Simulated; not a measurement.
# V_Mg-V_O (+1) in a 54-atom cell of MgO (Fm-3m)

Aim: the structure, spin and electronic states of V_Mg-V_O in MgO (Fm-3m) with charge +1. The model is a cell of 54 host atoms with 1 Mg and 1 O taken out.

Main program and level: unnamed code; plane-wave PAW DFT, r2SCAN; relaxation and single points of a defect supercell at fixed charge in a uniform background.

## Step 1: Starting point

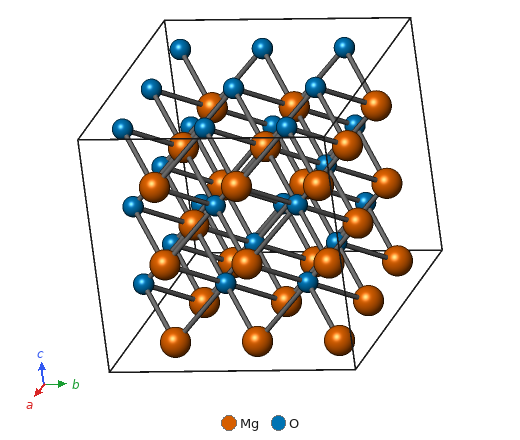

Start, viewed slightly off an axis; magnesium orange, oxygen blue.

The cell holds 52 atoms: 26 Mg and 26 O. Cell: a = 8.919 Å, b = 8.919 Å, c = 8.919 Å, α = 60.0°, β = 60.0°, γ = 60.0°. It derives from MgO (space group Fm-3m). Nearest the centre at fractional (0.583, 0.583, 0.417): O31 at 2.35 Å, O43 at 2.35 Å, Mg34 at 2.35 Å, Mg32 at 2.35 Å, Mg46 at 2.35 Å, Mg44 at 2.35 Å, O33 at 2.35 Å, O45 at 2.35 Å. The cell carries charge +1.

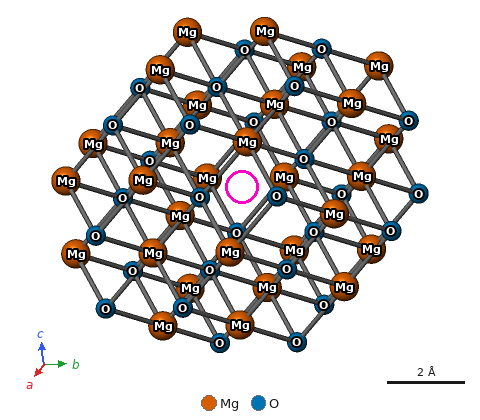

The atoms within 5 Å of the centre. A ring marks the centre wherever it is empty.

Known beforehand: the electronic dielectric constant, 3.23, and the static one, 10.09, from a response run on this crystal (DFPT, PBEsol) at that run's own cell.

The cell's shortest repeat is 8.9 Å.

The run is spin-polarised, with the moment locked to 1 μB.

## Step 2: Relaxing the atoms, r2SCAN

Each atom starts 0.05 Å or so off its site in a random direction: a symmetric start keeps its symmetry, and would miss off-centre moves and Jahn–Teller distortions. Forces are taken at one point at (¼, ¼, ¼). The cell holds 1 electron fewer than the neutral one, with a uniform background that keeps it neutral on the whole. The electron count is odd, so at least one spin is unpaired; this run locks the moment at 1 μB.

File qp1_M1.relax/input.yaml:

```yaml
crystal:
  lattice:
    - [0.0, 6.30659265, 6.30659265]
    - [6.30659265, 0.0, 6.30659265]
    - [6.30659265, 6.30659265, 0.0]
  atoms:
    - { symbol: Mg, position: [0.0, 0.0, 0.0] }
    - { symbol: O, position: [0.16666667, 0.16666667, 0.16666667] }
    - { symbol: Mg, position: [0.0, 0.0, 0.33333333] }
    - { symbol: O, position: [0.16666667, 0.16666667, 0.5] }
    - { symbol: Mg, position: [0.0, 0.0, 0.66666667] }
    - { symbol: O, position: [0.16666667, 0.16666667, 0.83333333] }
    - { symbol: Mg, position: [0.0, 0.33333333, 0.0] }
    - { symbol: O, position: [0.16666667, 0.5, 0.16666667] }
    - { symbol: Mg, position: [0.0, 0.33333333, 0.33333333] }
    - { symbol: O, position: [0.16666667, 0.5, 0.5] }
    - { symbol: Mg, position: [0.0, 0.33333333, 0.66666667] }
    - { symbol: O, position: [0.16666667, 0.5, 0.83333333] }
    - { symbol: Mg, position: [0.0, 0.66666667, 0.0] }
    - { symbol: O, position: [0.16666667, 0.83333333, 0.16666667] }
    - { symbol: Mg, position: [0.0, 0.66666667, 0.33333333] }
    - { symbol: O, position: [0.16666667, 0.83333333, 0.5] }
    - { symbol: Mg, position: [0.0, 0.66666667, 0.66666667] }
    - { symbol: O, position: [0.16666667, 0.83333333, 0.83333333] }
    - { symbol: Mg, position: [0.33333333, 0.0, 0.0] }
    - { symbol: O, position: [0.5, 0.16666667, 0.16666667] }
    - { symbol: Mg, position: [0.33333333, 0.0, 0.33333333] }
    - { symbol: O, position: [0.5, 0.16666667, 0.5] }
    - { symbol: Mg, position: [0.33333333, 0.0, 0.66666667] }
    - { symbol: O, position: [0.5, 0.16666667, 0.83333333] }
    - { symbol: Mg, position: [0.33333333, 0.33333333, 0.0] }
    - { symbol: O, position: [0.5, 0.5, 0.16666667] }
    - { symbol: Mg, position: [0.33333333, 0.33333333, 0.33333333] }
    - { symbol: Mg, position: [0.33333333, 0.33333333, 0.66666667] }
    - { symbol: O, position: [0.5, 0.5, 0.83333333] }
    - { symbol: Mg, position: [0.33333333, 0.66666667, 0.0] }
    - { symbol: O, position: [0.5, 0.83333333, 0.16666667] }
    - { symbol: Mg, position: [0.33333333, 0.66666667, 0.33333333] }
    - { symbol: O, position: [0.5, 0.83333333, 0.5] }
    - { symbol: Mg, position: [0.33333333, 0.66666667, 0.66666667] }
    - { symbol: O, position: [0.5, 0.83333333, 0.83333333] }
    - { symbol: Mg, position: [0.66666667, 0.0, 0.0] }
    - { symbol: O, position: [0.83333333, 0.16666667, 0.16666667] }
    - { symbol: Mg, position: [0.66666667, 0.0, 0.33333333] }
    - { symbol: O, position: [0.83333333, 0.16666667, 0.5] }
    - { symbol: Mg, position: [0.66666667, 0.0, 0.66666667] }
    - { symbol: O, position: [0.83333333, 0.16666667, 0.83333333] }
    - { symbol: Mg, position: [0.66666667, 0.33333333, 0.0] }
    - { symbol: O, position: [0.83333333, 0.5, 0.16666667] }
    - { symbol: Mg, position: [0.66666667, 0.33333333, 0.33333333] }
    - { symbol: O, position: [0.83333333, 0.5, 0.5] }
    - { symbol: Mg, position: [0.66666667, 0.33333333, 0.66666667] }
    - { symbol: O, position: [0.83333333, 0.5, 0.83333333] }
    - { symbol: Mg, position: [0.66666667, 0.66666667, 0.0] }
    - { symbol: O, position: [0.83333333, 0.83333333, 0.16666667] }
    - { symbol: O, position: [0.83333333, 0.83333333, 0.5] }
    - { symbol: Mg, position: [0.66666667, 0.66666667, 0.66666667] }
    - { symbol: O, position: [0.83333333, 0.83333333, 0.83333333] }
  host:
    repeats: [3, 3, 3]
    atoms:
      - { symbol: Mg, position: [0.0, 0.0, 0.0] }
      - { symbol: O, position: [0.5, 0.5, 0.5] }
total_charge: 1
basis:
  ecutwfc: 500
  xc_grid: 2
hamiltonian:
  xc: r2scan
kpoints:
  mp_grid: { grid: [1, 1, 1], shift: [0.25, 0.25, 0.25] }
magnetization:
  spin_polarized: true
  initial_magnetization: 1
  spin_locking: { lock_magnetization: hard }
scf:
  occupations: { method: fixed }
  max_iter: 80
output:
  forces: true
  charged_corrections:
    epsilon: 3.23
    static_epsilon: 10.09
    defect_position: [0.583333, 0.583333, 0.416667]
relax:
  f_tol: 0.02
  max_steps: 80
  random_displacement: { amplitude: 0.05, seed: 3370 }
checkpoint:
  write: "../qp1_M1.relax.run"
  compress: false
  write_wavefunctions: true
  write_every: 100000
```

On the command line:

```console
$ dft run input.yaml --threads 4 --pin off --max-ram 7536MiB --backend cpu --events-out ev --progress --plain --runs-dir out
```

Numbers of over 12 decimals in the logs are rounded to 6 here.

Log:

```text
[... repeated set-up lines and file paths are left out, and long positions are rounded to six places ...]
Warning: This run holds its total moment fixed (magnetization.spin_locking.lock_magnetization: hard) and mixes its density by anderson or broyden (scf.mixing.algorithm, typed or taken by auto). [...]
Engine: dft, aarch64-unknown-linux-gnu
Pseudopotentials: kind: paw
Pseudopotential: Mg, paw, valence charge 10, recommended cutoff 500 eV (meta_gga), Mg.paw
Pseudopotential: O, paw, valence charge 6, recommended cutoff 500 eV (meta_gga), O.paw
Functional definition: r2SCAN
  parameter k0 = 0.174
  parameter k1 = 0.065
  parameter a1 = 4.9479
  exchange = r2scan_x(k0 = k0, k1 = k1, a1 = a1)
  correlation = r2scan_c
Crystal: 52 atoms, lattice volume = 501.666 Å³
Basis set: ecut = 500 eV, 12675 PW (Γ), exchange–correlation on 144×144×144 points (8 copies of the dense FFT grid, shifted against one another)
Bands: 260, of which v1, the nominal top of the filled ones, is band 208 counted from 1 (207 counted from 0)
Symmetry: 1 space group operations
k-points: 1
Non-local potential: Mg, projectors of the file, l = 0: 3, l = 1: 2, l = 2: 1
Non-local potential: O, projectors of the file, l = 0: 2, l = 1: 2, l = 2: 1
PAW form: soft (Blöchl's): semilocal exchange-correlation on the pseudo side does not see the compensation charge
PAW frozen core: Mg, regenerated for the run's functional (the file was generated under x = pbe(κ = 0.804, μ = 0.219515), c = pbe(β = 0.066725))
PAW frozen core: O, regenerated for the run's functional (the file was generated under x = pbe(κ = 0.804, μ = 0.219515), c = pbe(β = 0.066725))
PAW one-centre angular grid: Mg, 302 points (default); XC on 224 Gauss nodes
PAW one-centre angular grid: O, 302 points (default); XC on 160 Gauss nodes
Initial density: superposition of atomic densities (chi_scale 0.1, normalization cell, long waves kept (reshape's long-wave potential 0.32 eV rms))
Starting moments: Σ|m| = 1 μB on 52 of 52 sites
Initial wavefunctions: pseudopotential atomic-orbital guess
Functional: x = r2scan, c = r2scan; τ floored in thin density (d = 2e-4 eV/Å³)
SCF iter   1: F=—  HF=-64948.792966 eV  |F-HF|=—  |Δ(HF+E_count)|=         —  Δρ=4.92e-2 (↑4.07e-2 ↓4.92e-2)  dr2=2.44e1  dr2_τ=5.40e-1  dr2_m=6.14e-1  M=1.000 μB ∫|m|=1.072 μB  β_m=1.20  ethr=3.10e-3  ⟨swp⟩=5.0  Hψ=1492  notcnv=0  defer=100
preconditioner: auto → Resta (q_TF=auto, 2.643 Å⁻¹)  ε∞=3.1  [insulator: Δε(μ)=0.376 eV  Ē_g=16.644 eV  n_scr=168 (ndim 8)  ℏωp=23.9 eV  f_vac=0.003  ε∞_Penn≈3.1]
spin=Collinear: Resta preconditioning applied to the charge; magnetization (m = ρ↑ − ρ↓) channel mixes plain (no charge-response kernel on spin).
SCF iter   2: F=—  HF=-64952.594058 eV  |F-HF|=—  |Δ(HF+E_count)|=    3.80e0  Δρ=3.05e-2 (↑3.05e-2 ↓3.00e-2)  dr2=1.22e1  dr2_τ=1.01e-1  dr2_m=4.96e-3  M=1.000 μB ∫|m|=1.150 μB  β_m=1.20  ethr=3.10e-3  ⟨swp⟩=3.0  Hψ=978  notcnv=0  defer=99  κ⁻¹=1.0e0(r=1)
SCF iter   3: F=—  HF=-64954.974106 eV  |F-HF|=—  |Δ(HF+E_count)|=    2.38e0  Δρ=3.16e-2 (↑1.15e-2 ↓3.16e-2)  dr2=7.43e0  dr2_τ=1.72e-1  dr2_m=9.45e-1  M=1.000 μB ∫|m|=1.300 μB  β_m=1.20  ethr=2.94e-3  ⟨swp⟩=3.0  Hψ=861  notcnv=0  defer=99  κ⁻¹=9.1e-2(r=2)
SCF iter   4: F=—  HF=-64955.124760 eV  |F-HF|=—  |Δ(HF+E_count)|=   1.51e-1  Δρ=2.36e-2 (↑1.10e-2 ↓2.36e-2)  dr2=5.29e0  dr2_τ=7.81e-2  dr2_m=3.69e-1  M=1.000 μB ∫|m|=1.255 μB  β_m=1.20  ethr=1.79e-3  ⟨swp⟩=2.0  Hψ=594  notcnv=0  defer=100  κ⁻¹=1.2e-2(r=3)
SCF iter   5: F=—  HF=-64955.628669 eV  |F-HF|=—  |Δ(HF+E_count)|=   5.04e-1  Δρ=2.03e-2 (↑5.99e-3 ↓2.03e-2)  dr2=2.62e0  dr2_τ=7.53e-2  dr2_m=4.82e-1  M=1.000 μB ∫|m|=1.278 μB  β_m=1.20  ethr=1.28e-3  ⟨swp⟩=2.5  Hψ=655  notcnv=0  defer=99  κ⁻¹=3.0e-3(r=4)
SCF iter   6: F=—  HF=-64955.728735 eV  |F-HF|=—  |Δ(HF+E_count)|=   1.00e-1  Δρ=9.98e-3 (↑3.31e-3 ↓9.98e-3)  dr2=7.16e-1  dr2_τ=1.37e-2  dr2_m=1.04e-1  M=1.000 μB ∫|m|=1.219 μB  β_m=1.20  ethr=6.32e-4  ⟨swp⟩=2.0  Hψ=607  notcnv=0  defer=101  κ⁻¹=2.9e-3(r=5)
SCF iter   7: F=—  HF=-64955.705430 eV  |F-HF|=—  |Δ(HF+E_count)|=   2.33e-2  Δρ=5.04e-3 (↑2.77e-3 ↓5.04e-3)  dr2=2.35e-1  dr2_τ=2.84e-3  dr2_m=1.74e-2  M=1.000 μB ∫|m|=1.190 μB  β_m=1.20  ethr=1.73e-4  ⟨swp⟩=2.0  Hψ=645  notcnv=0  defer=98  κ⁻¹=7.4e-4(r=6)
SCF iter   8: F=—  HF=-64955.711314 eV  |F-HF|=—  |Δ(HF+E_count)|=   5.88e-3  Δρ=6.67e-3 (↑2.27e-3 ↓6.67e-3)  dr2=3.16e-1  dr2_τ=5.97e-3  dr2_m=4.55e-2  M=1.000 μB ∫|m|=1.190 μB  β_m=1.20  ethr=5.66e-5  ⟨swp⟩=2.0  Hψ=517  notcnv=0  defer=101  κ⁻¹=6.1e-4(r=7)
SCF iter   9: F=—  HF=-64955.738991 eV  |F-HF|=—  |Δ(HF+E_count)|=   2.77e-2  Δρ=7.33e-3 (↑1.47e-3 ↓7.33e-3)  dr2=3.67e-1  dr2_τ=7.22e-3  dr2_m=6.19e-2  M=1.000 μB ∫|m|=1.201 μB  β_m=1.20  ethr=5.66e-5  ⟨swp⟩=2.0  Hψ=593  notcnv=0  defer=101  κ⁻¹=2.6e-4(r=8)
SCF iter  10: F=—  HF=-64955.749415 eV  |F-HF|=—  |Δ(HF+E_count)|=   1.04e-2  Δρ=1.90e-2 (↑9.76e-4 ↓1.90e-2)  dr2=2.48e0  dr2_τ=4.47e-2  dr2_m=4.15e-1  M=1.000 μB ∫|m|=1.264 μB  β_m=1.20  ethr=5.66e-5  ⟨swp⟩=2.0  Hψ=539  notcnv=0  defer=101  κ⁻¹=2.4e-4(r=8)
SCF iter  11: F=—  HF=-64955.734494 eV  |F-HF|=—  |Δ(HF+E_count)|=   1.49e-2  Δρ=2.30e-3 (↑9.22e-4 ↓2.30e-3)  dr2=3.71e-2  dr2_τ=7.54e-4  dr2_m=5.25e-3  M=1.000 μB ∫|m|=1.181 μB  β_m=1.20  ethr=5.66e-5  ⟨swp⟩=1.5  Hψ=492  notcnv=0  defer=97  κ⁻¹=9.1e-5(r=8)
SCF iter  12: F=—  HF=-64955.744305 eV  |F-HF|=—  |Δ(HF+E_count)|=   9.81e-3  Δρ=1.33e-2 (↑5.46e-4 ↓1.33e-2)  dr2=1.22e0  dr2_τ=2.17e-2  dr2_m=2.04e-1  M=1.000 μB ∫|m|=1.215 μB  β_m=1.20  ethr=8.94e-6  ⟨swp⟩=2.0  Hψ=610  notcnv=0  defer=101  κ⁻¹=6.3e-5(r=8)
SCF iter  13: F=—  HF=-64955.738941 eV  |F-HF|=—  |Δ(HF+E_count)|=   5.36e-3  Δρ=2.30e-3 (↑3.70e-4 ↓2.30e-3)  dr2=3.29e-2  dr2_τ=6.73e-4  dr2_m=6.18e-3  M=1.000 μB ∫|m|=1.180 μB  β_m=1.20  ethr=8.94e-6  ⟨swp⟩=2.0  Hψ=517  notcnv=0  defer=101  κ⁻¹=8.3e-5(r=8)
SCF iter  14: F=—  HF=-64955.740635 eV  |F-HF|=—  |Δ(HF+E_count)|=   1.69e-3  Δρ=4.04e-3 (↑3.03e-4 ↓4.04e-3)  dr2=1.15e-1  dr2_τ=2.02e-3  dr2_m=1.86e-2  M=1.000 μB ∫|m|=1.184 μB  β_m=1.20  ethr=7.92e-6  ⟨swp⟩=2.0  Hψ=512  notcnv=0  defer=101  κ⁻¹=4.1e-5(r=8)
SCF iter  15: F=—  HF=-64955.739976 eV  |F-HF|=—  |Δ(HF+E_count)|=   6.59e-4  Δρ=2.39e-3 (↑1.95e-4 ↓2.39e-3)  dr2=3.99e-2  dr2_τ=7.10e-4  dr2_m=6.52e-3  M=1.000 μB ∫|m|=1.178 μB  β_m=1.20  ethr=7.92e-6  ⟨swp⟩=2.0  Hψ=495  notcnv=0  defer=101  κ⁻¹=1.5e-5(r=8)
SCF iter  16: F=—  HF=-64955.739981 eV  |F-HF|=—  |Δ(HF+E_count)|=   5.26e-6  Δρ=1.59e-3 (↑1.52e-4 ↓1.59e-3)  dr2=1.74e-2  dr2_τ=3.09e-4  dr2_m=2.90e-3  M=1.000 μB ∫|m|=1.176 μB  β_m=1.20  ethr=7.92e-6  ⟨swp⟩=2.0  Hψ=428  notcnv=0  defer=98  κ⁻¹=3.6e-6(r=8)
[...]
SCF iter   6: F=—  HF=-64959.020681 eV  |F-HF|=—  |Δ(HF+E_count)|=   1.19e-5  Δρ=2.43e-5 (↑2.26e-5 ↓2.43e-5)  dr2=6.64e-6  dr2_τ=1.58e-7  dr2_m=4.70e-7  M=1.000 μB ∫|m|=1.160 μB  β_m=1.20  ethr=3.87e-8  ⟨swp⟩=1.5  Hψ=507  notcnv=0  defer=94  κ⁻¹=8.1e-4(r=5)
SCF iter   7: F=—  HF=-64959.021266 eV  |F-HF|=—  |Δ(HF+E_count)|=   5.84e-4  Δρ=2.81e-5 (↑9.79e-6 ↓2.81e-5)  dr2=5.53e-6  dr2_τ=1.31e-7  dr2_m=7.69e-7  M=1.000 μB ∫|m|=1.160 μB  β_m=1.20  ethr=1.60e-9  ⟨swp⟩=2.5  Hψ=827  notcnv=0  defer=94  κ⁻¹=2.6e-4(r=6)
SCF iter   8: F=—  HF=-64959.021265 eV  |F-HF|=—  |Δ(HF+E_count)|=   1.55e-7  Δρ=1.34e-5 (↑8.12e-6 ↓1.34e-5)  dr2=1.62e-6  dr2_τ=2.58e-8  dr2_m=9.95e-8  M=1.000 μB ∫|m|=1.160 μB  β_m=1.20  ethr=1.33e-9  ⟨swp⟩=2.0  Hψ=507  notcnv=0  defer=94  κ⁻¹=1.1e-4(r=7)
SCF iter   9: F=—  HF=-64959.021266 eV  |F-HF|=—  |Δ(HF+E_count)|=   2.29e-7  Δρ=9.68e-6 (↑5.01e-6 ↓9.68e-6)  dr2=7.10e-7  dr2_τ=1.56e-8  dr2_m=8.09e-8  M=1.000 μB ∫|m|=1.160 μB  β_m=1.20  ethr=3.91e-10  ⟨swp⟩=2.0  Hψ=612  notcnv=0  defer=94  κ⁻¹=2.2e-5(r=8)
SCF iter  10: F=—  HF=-64959.021266 eV  |F-HF|=—  |Δ(HF+E_count)|=   2.79e-8  Δρ=3.80e-6 (↑3.03e-6 ↓3.80e-6)  dr2=1.24e-7  dr2_τ=2.32e-9  dr2_m=5.15e-9  M=1.000 μB ∫|m|=1.160 μB  β_m=1.20  ethr=1.71e-10  ⟨swp⟩=2.0  Hψ=515  notcnv=0  defer=94  κ⁻¹=1.8e-5(r=8)
SCF iter  11: F=—  HF=-64959.021266 eV  |F-HF|=—  |Δ(HF+E_count)|=   3.52e-8  Δρ=1.29e-6 (↑9.54e-7 ↓1.29e-6)  dr2=1.57e-8  dr2_τ=3.73e-10  dr2_m=9.38e-10  M=1.000 μB ∫|m|=1.160 μB  β_m=1.20  ethr=2.41e-11  ⟨swp⟩=3.0  Hψ=1316  notcnv=0  κ⁻¹=7.9e-6(r=8)
SCF iter  12: F=-64959.021266 eV  HF=-64959.021266 eV  |F-HF|=1.34e-9  |Δ(HF+E_count)|=   3.88e-9  Δρ=8.18e-7 (↑5.47e-7 ↓8.18e-7)  dr2=6.02e-9  dr2_τ=1.17e-10  dr2_m=3.53e-10  M=1.000 μB ∫|m|=1.160 μB  ethr=3.77e-12  ⟨swp⟩=2.0  Hψ=943  notcnv=0
SCF 7 converged in 12 iterations: F = -64959.021266 eV  dr2 = 6.02e-9
relax step   7: F+E_penalty+E_count = -64959.02126568 eV  Δ(F+E_penalty+E_count) = -4.652e-4 eV  max|allowed force component| = 5.300e-3 eV/Å  Δτ_max = 0.0043 Å  (12 SCF iters, accepted)
NSCF: frozen V_eff on 1 k-points
the band table was solved once a step of the walk had ended and its energy, with any forces and stress, was formed, with the checks that follow a solve (2225 applications of the Hamiltonian). They found nothing against the state; [...]
iter 1 solved again at ethr=1.44e-12 eV; its pass at ethr=3.10e-3 eV (dr2=5.98e-9 eV) is discarded
SCF iter   1: F=—  HF=-64959.021266 eV  |F-HF|=—  |Δ(HF+E_count)|=         —  Δρ=8.19e-7 (↑5.46e-7 ↓8.19e-7)  dr2=6.00e-9  dr2_τ=1.18e-10  dr2_m=3.54e-10  M=1.000 μB ∫|m|=1.160 μB  β_m=1.20  ethr=1.44e-12  ⟨swp⟩=2.0  Hψ=1713  notcnv=0
SCF iter   2: F=-64959.021266 eV  HF=-64959.021266 eV  |F-HF|=1.34e-9  |Δ(HF+E_count)|=   1.27e-9  Δρ=4.55e-7 (↑4.54e-7 ↓4.55e-7)  dr2=2.97e-9  dr2_τ=4.29e-11  dr2_m=7.44e-12  M=1.000 μB ∫|m|=1.160 μB  ethr=1.44e-12  ⟨swp⟩=2.0  Hψ=943  notcnv=0
SCF 8 converged in 2 iterations: F = -64959.021266 eV  dr2 = 2.97e-9
NSCF: frozen V_eff on 1 k-points
the band table was solved once a step of the walk had ended and its energy, with any forces and stress, was formed, with the checks that follow a solve (1564 applications of the Hamiltonian). They found nothing against the state; [...]
SCF converged after 2 iterations
Stability not checked: this state was not tested for a lower state beside it, because the mixer in use, unlike msr1, does not test its closes by its own steps (another_mixer; see scf.mixing.algorithm and scf.lower_state_search)
Magnetization: 1.0000 μB (208.0000 up, 207.0000 down)
Absolute magnetization: 1.1604 μB (∫|ρ↑−ρ↓|, with the PAW one-centre terms)
Spin contamination: 0.0032 ħ² per cell (⟨S²⟩ above its minimum at these occupations)
Per-site moments (μB) at R_I (Å): [(0.00098229, 0.843793), (0.00559571, 0.862684), (-0.000179313, 0.862684), [... 49 left out ...]
Free energy (F): -64959.021266 eV
Harris-Foulkes:  -64959.021266 eV  (|F-HF|=1.34e-9)
Internal energy: -64959.021266 eV  (E = F + TS)
E sigma→0 (E₀):  -64959.021266 eV
Fermi energy:    7.451696 (↑ 7.414020, ↓ 7.451696) eV
--- Per-component energies (eV) ---
  E_band       = -8291.297005
  E_kinetic    = 6658.192369
  E_local      = -44065.550248  (includes V_loc(G=0)·N_el)
  E_nonlocal   = 3706.550075
  E_hartree    = 15541.670290
  E_xc         = -2672.276432
  E_vxc        = -3857.933138  (∫ρ·V_xc dr)
  E_paw        = -11854.615430  (= ΣΔE_a)
  E_vpaw       = -2066.444963  (= ΣTr[D̂ρ^β])
  E_aug_tail   = 0.026842  (compensation charges beyond the density's cutoff)
  E_vtau       = 250.522369  (kinetic-family band-sum trace: ∫τ·v_τ [+ j·A + Jᵃ·Aᵃ] dr)
  E_ewald      = -32271.506857
  E_core_change = -1.511876  (= ΣΔE_core)
  E_smearing   = -0.000000  (= −TS)
  E_closure    = 0.000000  (closes the sum)
  E_deformation_potential = 17.769348  (in the stress; not in F)
  Σ components = -64959.021266   (vs F -64959.021266, Δ=0.00e0)
--- Forces (eV/Å), atoms counted from 1 ---
  atom   1  Mg    -0.00014723     0.00014286     0.00193505
  atom   2  O      0.00194393    -0.00100548     0.00004993
  [... 23 atoms left out ...]
  atom  26  O     -0.00212536    -0.00393096    -0.00264865
  [... 4 atoms left out ...]
  atom  31  O     -0.00071303    -0.00202170    -0.00030212
  atom  32  Mg    -0.00114413    -0.00010970    -0.00058404
  atom  33  O     -0.00336981     0.00048562    -0.00162644
  atom  34  Mg     0.00012891    -0.00200891     0.00034353
  [... 8 atoms left out ...]
  atom  43  O      0.00268618     0.00044971    -0.00170489
  atom  44  Mg     0.00075890    -0.00007402    -0.00139722
  atom  45  O     -0.00029828     0.00353751    -0.00155890
  atom  46  Mg    -0.00047578    -0.00004348     0.00425778
  [... 1 atom left out ...]
  atom  48  Mg    -0.00221640    -0.00298599     0.00021823
  [... 4 atoms left out ...]
  max |Σ_I F_I| component: 2.98e-2 eV/Å
--- Charged-cell corrections in eV (Makov–Payne, q = +1.000 e, ε = 10.090) ---
  F (periodic)     = -64959.021266  (uncorrected; the corrections below are reported, never added to it)
  E_corr1          = +0.259377  (monopole, q²α_M/2εL)
  F Makov-Payne    = -64958.761888  (F + E_corr1; no measured alignment; for a localised charge, not one spread in a band: unchecked)
  no potential alignment in this run, which stands beside a crystal: run the host's input off dft write-host-input, and read the two finished runs by dft place-levels (neither reads a slab, a wire or a sheet, whose cell leaves a vacuum)
--- Band table (eV) ---
  k-point 0 ↑: bands = ["-67.9373", "-67.9338", "-67.9199", "-67.8529", [... 252 left out ...] "20.8760", "20.8808", "20.9114", "21.0109"]
  k-point 0 ↓: bands = ["-67.9378", "-67.9343", "-67.9200", "-67.8531", [... 252 left out ...] "20.8993", "20.9164", "20.9586", "21.0502"]
--- Relaxed structure (7 steps of the walk, 6 accepted, 0 SCFs on fresh bases) ---
  F+E_penalty+E_count = -64959.02126568 eV   max|allowed force component| = 5.300e-3 eV/Å
  atoms:
    - { symbol: Mg, position: [0.002911, 0.001984, -0.000860] }
    - { symbol: O, position: [0.167399, 0.166283, 0.165817] }
    [... 23 atoms left out ...]
    - { symbol: O, position: [0.501069, 0.500103, 0.171312] }
    [... 4 atoms left out ...]
    - { symbol: O, position: [0.488493, 0.840932, 0.158791] }
    - { symbol: Mg, position: [0.323835, 0.684595, 0.315036] }
    - { symbol: O, position: [0.489508, 0.840635, 0.511972] }
    - { symbol: Mg, position: [0.322700, 0.683205, 0.678000] }
    [... 8 atoms left out ...]
    - { symbol: O, position: [0.841977, 0.487413, 0.158595] }
    - { symbol: Mg, position: [0.685607, 0.322835, 0.314927] }
    - { symbol: O, position: [0.841343, 0.488754, 0.511799] }
    - { symbol: Mg, position: [0.684005, 0.321750, 0.677991] }
    [... 1 atom left out ...]
    - { symbol: Mg, position: [0.667494, 0.666522, 0.007731] }
    [... 4 atoms left out ...]
```

Elapsed: 4.4 min, on 4 threads of Arm Neoverse V2, shared host; peak memory 2.4 GiB.

(Part 1 of 2 ends here.)

[Logs are printed without paths, hosts, clocks, repeated set-up lines and the standing remarks that a program may print on its own settings, such as how far it seeks lower states.]

[Hosts, paths, dates, database ids (printed as entryN), source tags and the programs' standing remarks are cut or masked in the printed files.]

[A defect's name tells the site on which it was built; relaxed atoms can leave that site.]

[For some hosts the program warned that the k-mesh of the response run may be too coarse for force constants and the static dielectric constant; such warnings are not shown here.]
